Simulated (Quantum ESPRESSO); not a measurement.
# Angle-resolved view of the (110) face of bcc Li (6-atom slab), part 5 of 5

How far below the vacuum do the levels of the (110) face of bcc Li (6-atom slab) lie, and where along the normal do they sit?

Quantum ESPRESSO 7.5; DFT, PBEsol, plane waves, ultrasoft GBRV pseudopotentials, scalar-relativistic.

So far. Step 6 (Projected DOS and spectra): At the Fermi level the DOS is 2.89 states/eV a cell, and on the broadened curves Li 2p holds 88 % of the total there.

**7. Bands by layer**

The bands are solved at chosen points on the fixed potential, and their plane-wave coefficients give each state's share by layer.

Input file bands.in:

```
&control
  calculation = 'bands'
  prefix = 'pes'
  outdir = './tmp'
  pseudo_dir = './pp'
  verbosity = 'high'
/
&system
  ibrav = 0
  nat = 6
  ntyp = 1
  ecutwfc = 40.0
  ecutrho = 200.0
  occupations = 'smearing'
  nbnd = 18
  smearing = 'fd'
  degauss = 0.00367
/
&electrons
  conv_thr = 3.6e-08
  mixing_beta = 0.3
  electron_maxstep = 120
  mixing_mode = 'local-TF'
  diago_full_acc = .true.
/
ATOMIC_SPECIES
Li 6.9400 li_pbesol_v1.4.uspp.F.UPF
CELL_PARAMETERS angstrom
 3.039143030 0.000000000 0.000000000
 -4.052189690 2.865331400 0.000000000
 0.000000000 0.000000000 25.407250890
ATOMIC_POSITIONS crystal
Li 1.000000000 1.000000000 0.733080220
Li 1.000000000 0.500000000 0.642948050
Li 1.000000000 1.000000000 0.548833500
Li 1.000000000 0.500000000 0.451166500
Li 1.000000000 1.000000000 0.357051950
Li 1.000000000 0.500000000 0.266919780
K_POINTS crystal
40
 0.50000000 0.00000000 0.00000000 1
 0.45833333 0.00000000 0.00000000 1
 0.41666667 0.00000000 0.00000000 1
 0.37500000 0.00000000 0.00000000 1
 0.33333333 0.00000000 0.00000000 1
 0.29166667 0.00000000 0.00000000 1
 ! [... 32 more points ...]
 0.05000000 0.05000000 0.00000000 1
 0.02500000 0.02500000 0.00000000 1
```

Run with:

```bash
OMP_NUM_THREADS=1 mpirun -n 4 pw.x -nk 4 -in bands.in > bands.out
```

What it wrote:

```text
[banner, memory and clock lines left out]
Program PWSCF v.7.5 starts

          URL

     Atomic positions and unit cell read from directory:
     ./tmp/pes.save/

     Message from routine setup:
     using ibrav=0 with symmetry is DISCOURAGED, use correct ibrav instead

     G-vector sticks info

     bravais-lattice index     =            0
     lattice parameter (alat)  =       5.7431  a.u.
     unit-cell volume          =    1493.0704 (a.u.)^3
     number of atoms/cell      =            6
     number of atomic types    =            1
     number of electrons       =        18.00
     number of Kohn-Sham states=           18
     kinetic-energy cutoff     =      40.0000  Ry
     charge density cutoff     =     200.0000  Ry
     Exchange-correlation= SLA  PW   PSX  PSC
                           (   1   4  10   8   0   0   0)

     celldm(1)=   5.743148  celldm(2)=   0.000000  celldm(3)=   0.000000
     celldm(4)=   0.000000  celldm(5)=   0.000000  celldm(6)=   0.000000

     crystal axes: (cart. coord. in units of alat)
               a(1) = (   1.000000   0.000000   0.000000 )
               a(2) = (  -1.333333   0.942809   0.000000 )
               a(3) = (   0.000000   0.000000   8.360005 )

     reciprocal axes: (cart. coord. in units 2 pi/alat)
               b(1) = (  1.000000  1.414213 -0.000000 )
               b(2) = (  0.000000  1.060660  0.000000 )
               b(3) = (  0.000000 -0.000000  0.119617 )

     PseudoPot. # 1 for Li read from file:
     ./pp/li_pbesol_v1.4.uspp.F.UPF
     Pseudo is Ultrasoft, Zval =  3.0
     Generated by new atomic code, or converted to UPF format
     Using radial grid of  751 points,  5 beta functions with:
                l(1) =   0
                l(2) =   0
                l(3) =   0
                l(4) =   1
                l(5) =   1
     Q(r) pseudized with 10 coefficients,  rinner =    1.150   1.150   1.150

     atomic species   valence    mass     pseudopotential
     Li                3.00     6.94000     Li( 1.00)

      4 Sym. Ops., with inversion, found ( 2 have fractional translation)

                                    s                        frac. trans.

      isym =  1     identity

 cryst.   s( 1) = (     1          0          0      )
                  (     0          1          0      )
                  (     0          0          1      )

 cart.    s( 1) = (  1.0000000 -0.0000000  0.0000000 )
                  (  0.0000000  1.0000000  0.0000000 )
                  (  0.0000000  0.0000000  1.0000000 )

      isym =  2     180 deg rotation - cart. axis [0,0,1]

 cryst.   s( 2) = (    -1          0          0      )
                  (     0         -1          0      )
                  (     0          0          1      )

 cart.    s( 2) = ( -1.0000000  0.0000000  0.0000000 )
                  (  0.0000000 -1.0000000  0.0000000 )
                  (  0.0000000  0.0000000  1.0000000 )

      isym =  3     inversion

 cryst.   s( 3) = (    -1          0          0      )    f =(  0.0000000 )
                  (     0         -1          0      )       (  0.5000000 )
                  (     0          0         -1      )       (  0.0000000 )

 cart.    s( 3) = ( -1.0000000  0.0000000  0.0000000 )    f =( -0.6666665 )
                  (  0.0000000 -1.0000000  0.0000000 )       (  0.4714045 )
                  (  0.0000000  0.0000000 -1.0000000 )       (  0.0000000 )

      isym =  4     inv. 180 deg rotation - cart. axis [0,0,1]

 cryst.   s( 4) = (     1          0          0      )    f =( -0.0000000 )
                  (     0          1          0      )       (  0.5000000 )
                  (     0          0         -1      )       (  0.0000000 )

 cart.    s( 4) = (  1.0000000 -0.0000000  0.0000000 )    f =( -0.6666665 )
                  (  0.0000000  1.0000000  0.0000000 )       (  0.4714045 )
                  (  0.0000000  0.0000000 -1.0000000 )       (  0.0000000 )

   Cartesian axes

     site n.     atom                  positions (alat units)
         1        Li     tau(   1) = (  -0.3333330   0.9428090   6.1285543  )
         2        Li     tau(   2) = (   0.3333335   0.4714045   5.3750489  )
         3        Li     tau(   3) = (  -0.3333330   0.9428090   4.5882508  )
         4        Li     tau(   4) = (   0.3333335   0.4714045   3.7717542  )
         5        Li     tau(   5) = (  -0.3333330   0.9428090   2.9849561  )
         6        Li     tau(   6) = (   0.3333335   0.4714045   2.2314507  )

   Crystallographic axes

     site n.     atom                  positions (cryst. coord.)
         1        Li     tau(   1) = (  1.0000000  1.0000000  0.7330802  )
         2        Li     tau(   2) = (  1.0000000  0.5000000  0.6429480  )
         3        Li     tau(   3) = (  1.0000000  1.0000000  0.5488335  )
         4        Li     tau(   4) = (  1.0000000  0.5000000  0.4511665  )
         5        Li     tau(   5) = (  1.0000000  1.0000000  0.3570520  )
         6        Li     tau(   6) = (  1.0000000  0.5000000  0.2669198  )

     number of k points=    40  Fermi-Dirac smearing, width (Ry)=  0.0037
                       cart. coord. in units 2pi/alat
        k(    1) = (   0.5000000   0.7071066   0.0000000), wk =   0.0500000
        k(    2) = (   0.4583333   0.6481811   0.0000000), wk =   0.0500000
        k(    3) = (   0.4166667   0.5892555   0.0000000), wk =   0.0500000
        k(    4) = (   0.3750000   0.5303300   0.0000000), wk =   0.0500000
        k(    5) = (   0.3333333   0.4714044   0.0000000), wk =   0.0500000
        k(    6) = (   0.2916667   0.4124789   0.0000000), wk =   0.0500000
        k(    7) = (   0.2500000   0.3535533   0.0000000), wk =   0.0500000
        k(    8) = (   0.2083333   0.2946278   0.0000000), wk =   0.0500000
        k(    9) = (   0.1666667   0.2357022   0.0000000), wk =   0.0500000
        k(   10) = (   0.1250000   0.1767767   0.0000000), wk =   0.0500000
        k(   11) = (   0.0833333   0.1178511   0.0000000), wk =   0.0500000
        k(   12) = (   0.0416667   0.0589256   0.0000000), wk =   0.0500000
        k(   13) = (   0.0000000   0.0000000   0.0000000), wk =   0.0500000
        k(   14) = (   0.0000000   0.0662913   0.0000000), wk =   0.0500000
        k(   15) = (   0.0000000   0.1325825   0.0000000), wk =   0.0500000
        k(   16) = (   0.0000000   0.1988738   0.0000000), wk =   0.0500000
[...]
cryst. coord.
[...]
k(   33) = (   0.2000000   0.2000000   0.0000000), wk =   0.0500000
        k(   34) = (   0.1750000   0.1750000   0.0000000), wk =   0.0500000
        k(   35) = (   0.1500000   0.1500000   0.0000000), wk =   0.0500000
        k(   36) = (   0.1250000   0.1250000   0.0000000), wk =   0.0500000
        k(   37) = (   0.1000000   0.1000000   0.0000000), wk =   0.0500000
        k(   38) = (   0.0750000   0.0750000   0.0000000), wk =   0.0500000
        k(   39) = (   0.0500000   0.0500000   0.0000000), wk =   0.0500000
        k(   40) = (   0.0250000   0.0250000   0.0000000), wk =   0.0500000

     Dense  grid:    71135 G-vectors     FFT dimensions: (  25,  48, 225)

     Smooth grid:    51163 G-vectors     FFT dimensions: (  24,  40, 200)

     Dynamical RAM for                 wfc:       1.75 MB

     Dynamical RAM for     wfc (w. buffer):       1.75 MB

     Dynamical RAM for           str. fact:       1.09 MB

     Dynamical RAM for           local pot:       0.00 MB

     Dynamical RAM for          nlocal pot:       5.26 MB

     Dynamical RAM for                qrad:       0.49 MB

     Dynamical RAM for          rho,v,vnew:       9.44 MB

     Dynamical RAM for           G-vectors:       4.46 MB

     Dynamical RAM for          h,s,v(r/c):       0.06 MB

     Dynamical RAM for          <psi|beta>:       0.01 MB

     Dynamical RAM for                 psi:       3.50 MB

     Dynamical RAM for                hpsi:       3.50 MB

     Dynamical RAM for                spsi:       3.50 MB

     Dynamical RAM for      wfcinit/wfcrot:       3.51 MB

     Dynamical RAM for           addusdens:      16.55 MB

     The potential is recalculated from file :
     ./tmp/pes.save/charge-density

     negative rho (up, down):  1.181E-06 0.000E+00
     Starting wfcs are   30 randomized atomic wfcs

     Band Structure Calculation
     Davidson diagonalization with overlap

     Computing kpt #:     1  of    10 on this pool

     Computing kpt #:     2  of    10 on this pool

     Computing kpt #:     3  of    10 on this pool

     Computing kpt #:     4  of    10 on this pool

     Computing kpt #:     5  of    10 on this pool
     c_bands:  1 eigenvalues not converged

     Computing kpt #:     6  of    10 on this pool

     Computing kpt #:     7  of    10 on this pool

     Computing kpt #:     8  of    10 on this pool

     Computing kpt #:     9  of    10 on this pool

     Computing kpt #:    10  of    10 on this pool

     ethr =  2.00E-10,  avg # of iterations = 68.0

     End of band structure calculation

          k = 0.5000 0.7071 0.0000 (  6428 PWs)   bands (ev):

   -47.2186 -47.2186 -46.8048 -46.7994 -46.7246 -46.7245  -0.5255  -0.2338
     0.4772   1.4334   2.2830   2.4311   2.7012   2.7723   3.2872   3.9142
     3.9368   4.4935

          k = 0.4583 0.6482 0.0000 (  6414 PWs)   bands (ev):

   -47.2187 -47.2187 -46.8049 -46.7996 -46.7247 -46.7247  -0.4418  -0.1502
     0.5607   1.5167   2.2880   2.4111   2.7000   2.7842   3.1069   3.4516
     3.5948   4.0192

          k = 0.4167 0.5893 0.0000 (  6384 PWs)   bands (ev):

   -47.2192 -47.2192 -46.8049 -46.8004 -46.7252 -46.7252  -0.1907   0.1007
     0.8111   1.7665   2.2553   2.2631   2.3450   2.3673   2.5260   2.5360
     3.0331   4.2664

          k = 0.3750 0.5303 0.0000 (  6386 PWs)   bands (ev):

   -47.2199 -47.2199 -46.8051 -46.8016 -46.7260 -46.7260   0.2275   0.5186
     1.0756   1.2176   1.2282   1.5653   1.9189   2.1793   2.1824   2.3114
     3.4474   4.6775

          k = 0.3333 0.4714 0.0000 (  6361 PWs)   bands (ev):

   -47.2210 -47.2210 -46.8055 -46.8033 -46.7272 -46.7272  -0.0467   0.1450
     0.6013   0.8126   1.1031   1.1725   1.7826   1.8114   2.2440   2.7639
     4.0263   4.7629

          k = 0.2917 0.4125 0.0000 (  6381 PWs)   bands (ev):

   -47.2224 -47.2224 -46.8060 -46.8055 -46.7286 -46.7286  -1.0384  -0.8184
    -0.3086   0.3734   1.2011   1.5640   1.8536   2.0187   2.5602   3.5099
     3.7044   4.0476

          k = 0.2500 0.3536 0.0000 (  6379 PWs)   bands (ev):

   -47.2240 -47.2240 -46.8080 -46.8068 -46.7303 -46.7303  -1.8932  -1.6556
    -1.1186  -0.3824   0.5405   1.5531   2.4808   2.6458   2.7692   3.4730
     3.5779   4.4187

          k = 0.2083 0.2946 0.0000 (  6363 PWs)   bands (ev):

   -47.2258 -47.2258 -46.8107 -46.8078 -46.7320 -46.7320  -2.6111  -2.3620
    -1.8117  -1.0506  -0.0988   0.9471   1.7360   3.3086   3.5615   3.8481
     3.9723   4.5479

          k = 0.1667 0.2357 0.0000 (  6383 PWs)   bands (ev):

[...]
4.5923   4.8037

          k = 0.1250 0.1768 0.0000 (  6383 PWs)   bands (ev):

[...]
4.2724   6.0936

          k = 0.0833 0.1179 0.0000 (  6381 PWs)   bands (ev):

[...]
3.9928   5.9720

          k = 0.0417 0.0589 0.0000 (  6399 PWs)   bands (ev):

[...]
3.8097   5.8011

          k = 0.0000 0.0000 0.0000 (  6407 PWs)   bands (ev):

[...]
3.7466   5.7382

          k = 0.0000 0.0663 0.0000 (  6404 PWs)   bands (ev):

[...]
3.8011   5.7916

          k = 0.0000 0.1326 0.0000 (  6387 PWs)   bands (ev):

[...]
3.9558   5.9372

          k = 0.0000 0.1989 0.0000 (  6389 PWs)   bands (ev):

[...]
4.1568   5.7820

[...]
k = 0.2000 0.4950 0.0000 (  6360 PWs)   bands (ev):

[...]
3.7457   4.1481

          k = 0.1750 0.4331 0.0000 (  6368 PWs)   bands (ev):

[...]
3.5378   4.4748

          k = 0.1500 0.3712 0.0000 (  6395 PWs)   bands (ev):

[...]
4.3387   4.4186

          k = 0.1250 0.3094 0.0000 (  6378 PWs)   bands (ev):

[...]
4.2616   4.6028

          k = 0.1000 0.2475 0.0000 (  6373 PWs)   bands (ev):

   -47.2281 -47.2281 -46.8142 -46.8092 -46.7343 -46.7343  -3.3442  -3.0861
    -2.5301  -1.7593  -0.8138   0.1899   0.7937   2.9303   3.1411   4.1926
     4.3461   5.3964

          k = 0.0750 0.1856 0.0000 (  6385 PWs)   bands (ev):

   -47.2296 -47.2296 -46.8164 -46.8102 -46.7357 -46.7357  -3.7272  -3.4650
    -2.9078  -2.1354  -1.2012  -0.2334   0.2946   2.6781   2.7652   3.9563
     4.1894   5.9494

          k = 0.0500 0.1237 0.0000 (  6393 PWs)   bands (ev):

   -47.2308 -47.2308 -46.8181 -46.8110 -46.7368 -46.7368  -3.9997  -3.7350
    -3.1784  -2.4074  -1.4856  -0.5472  -0.0624   2.3357   2.5641   3.7829
     3.9576   5.9456

          k = 0.0250 0.0619 0.0000 (  6401 PWs)   bands (ev):

   -47.2316 -47.2316 -46.8192 -46.8115 -46.7376 -46.7375  -4.1627  -3.8967
    -3.3410  -2.5717  -1.6588  -0.7387  -0.2768   2.1281   2.4214   3.6834
     3.8008   5.7920

     XML data file, pseudopotentials, collected wavefunctions

                                        0.00s GPU  (     674 calls)
```

Elapsed: 34 s, on 4 MPI ranks of Arm Neoverse V1, shared host; 2.3 min of CPU time.

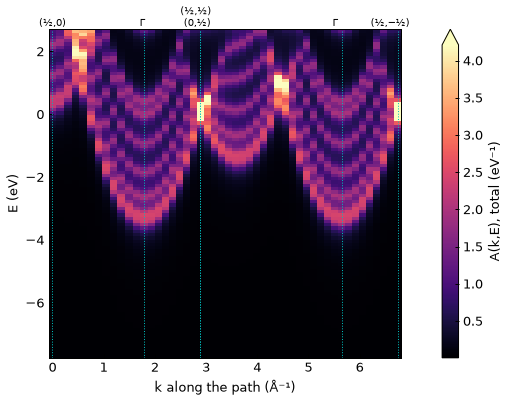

A(k,E), total over k along the path and E. Zero: Fermi level.

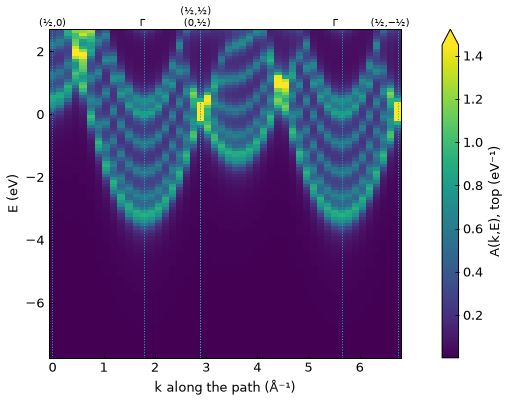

A(k,E), top over k along the path and E. Zero: Fermi level.

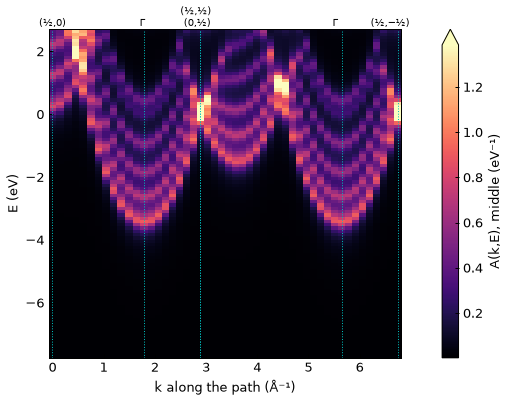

A(k,E), middle over k along the path and E. Zero: Fermi level.

Peaks of A(k,E) at the labelled points: for each region the eleven nearest the zero at most, each over 6 % of that point's highest, and the highest may be left out; weight and spread sum the levels within three half widths or 0.3 eV, so near peaks share levels. Peaks of the spectral function:

| point | weight on | E (eV) | A (1/eV) | weight near the peak | rms spread of levels (eV) |
| --- | --- | --- | --- | --- | --- |
| (½,0) | total | 0.3 | 2.258 | 2 | 0.146 |
| (½,0) | total | 0.52 | 2.304 | 2 | 0.146 |
| (½,0) | total | 1.26 | 1.895 | 1 | 0 |
| (½,0) | total | 2.22 | 1.915 | 1 | 0 |
| (½,0) | top | 0.52 | 0.905 | 0.721 | 0.142 |
| (½,0) | top | 1.26 | 0.571 | 0.29 | 0 |
| (½,0) | top | 2.22 | 0.607 | 0.315 | 0 |
| (½,0) | middle | 0.26 | 0.81 | 0.558 | 0.116 |
| (½,0) | middle | 1.26 | 0.752 | 0.419 | 0 |
| (½,0) | middle | 2.22 | 0.701 | 0.371 | 0 |
| Γ | total | -3.22 | 2.448 | 2 | 0.133 |
| Γ | total | -2.62 | 2.008 | 2 | 0.278 |
| Γ | total | -1.84 | 1.859 | 1 | 0 |
| Γ | total | -0.94 | 1.824 | 1 | 0 |
| Γ | total | -0.02 | 1.979 | 2 | 0.227 |
| Γ | total | 0.42 | 1.937 | 2 | 0.227 |
| Γ | top | -3.18 | 0.914 | 0.997 | 0.321 |
| Γ | top | -2.62 | 0.647 | 0.743 | 0.274 |
| Γ | top | -1.84 | 0.626 | 0.336 | 0 |
| Γ | top | -0.94 | 0.636 | 0.346 | 0 |
| Γ | top | -0.02 | 0.833 | 0.808 | 0.227 |
| Γ | top | 0.42 | 0.732 | 0.808 | 0.227 |
| Γ | middle | -3.42 | 0.911 | 0.629 | 0.11 |
| Γ | middle | -2.62 | 0.711 | 0.513 | 0.246 |
| Γ | middle | -1.86 | 0.604 | 0.328 | 0 |
| Γ | middle | -0.94 | 0.544 | 0.306 | 0 |
| Γ | middle | 0 | 0.291 | 0.365 | 0.213 |
| Γ | middle | 0.42 | 0.443 | 0.365 | 0.213 |
| (0,½) | total | 0.04 | 7.156 | 6 | 0.131 |
| (0,½) | top | 0.06 | 2.373 | 2.012 | 0.132 |
| (0,½) | middle | 0.04 | 2.415 | 1.976 | 0.127 |
| (½,½) | total | 0.04 | 7.156 | 6 | 0.131 |
| (½,½) | top | 0.06 | 2.373 | 2.012 | 0.132 |
| (½,½) | middle | 0.04 | 2.415 | 1.976 | 0.127 |
| (½,−½) | total | 0.04 | 7.156 | 6 | 0.131 |
| (½,−½) | top | 0.06 | 2.373 | 2.012 | 0.132 |
| (½,−½) | middle | 0.04 | 2.415 | 1.976 | 0.127 |

States with weight above 0.08 nearest the zero at (½,0) of the zone, within the window kept, -3.4 to 2.6 eV (levels that the program groups as degenerate share a row):

| E (eV) | weight, total | weight, top | weight, middle |
| --- | --- | --- | --- |
| 0.25 | 1.00 | 0.28 | 0.45 |
| 0.55 | 1.00 | 0.45 | 0.11 |
| 1.26 | 1.00 | 0.29 | 0.42 |
| 2.21 | 1.00 | 0.32 | 0.37 |

States with weight above 0.08 nearest the zero at Γ of the zone, within the window kept, -3.4 to 2.6 eV (levels that the program groups as degenerate share a row):

| E (eV) | weight, total | weight, top | weight, middle |
| --- | --- | --- | --- |
| -3.44 | 1.00 | 0.25 | 0.49 |
| -3.17 | 1.00 | 0.43 | 0.14 |
| -2.62 | 1.00 | 0.31 | 0.38 |
| -1.85 | 1.00 | 0.34 | 0.33 |
| -0.94 | 1.00 | 0.35 | 0.31 |
| -0.02 | 1.00 | 0.44 | 0.12 |
| 0.43 | 1.00 | 0.37 | 0.25 |

States with weight above 0.08 nearest the zero at (0,½) of the zone, within the window kept, -3.4 to 2.6 eV (levels that the program groups as degenerate share a row):

| E (eV) | weight, total | weight, top | weight, middle |
| --- | --- | --- | --- |
| -0.06 | 2.00 | 0.65 | 0.71 |
| 0.06 | 2.00 | 0.65 | 0.70 |
| 0.26 | 2.00 | 0.71 | 0.57 |

States with weight above 0.08 nearest the zero at (½,½) of the zone, within the window kept, -3.4 to 2.6 eV (levels that the program groups as degenerate share a row):

| E (eV) | weight, total | weight, top | weight, middle |
| --- | --- | --- | --- |
| -0.06 | 2.00 | 0.65 | 0.71 |
| 0.06 | 2.00 | 0.65 | 0.70 |
| 0.26 | 2.00 | 0.71 | 0.57 |

**8. Outcome**

```yaml
work_function: 3.17 eV
```

The Fermi level of the (110) face of bcc Li (6-atom slab) lies 3.17 eV below the vacuum. No level with weight over 0.3 between −3.0 and 2.7 eV at the labelled points has over 36 % of its weight in the top region and under 6 % in the middle, the test used here for a surface state; levels near these limits can still be surface states of a thicker slab. Small or evenly spaced maxima in the DOS and spectra can be ripples of the k-mesh or the slab's few quantum-well levels. The slab's own atoms span 11.8 Å, so bulk bands appear as a few quantum-well levels, and states of the two faces can mix.

[Logs are printed without paths, hosts, clocks, repeated set-up lines and the standing remarks that a program may print on its own settings, such as how far it seeks lower states.]

[Hosts, paths, dates, database ids (printed as entryN), source tags and the programs' standing remarks are cut or masked in the printed files.]

[Maps of the electrostatic potential energy from the unnamed code leave out the sawtooth potential of an applied field or a dipole correction, so their vacuum need not be flat; work functions include it.]
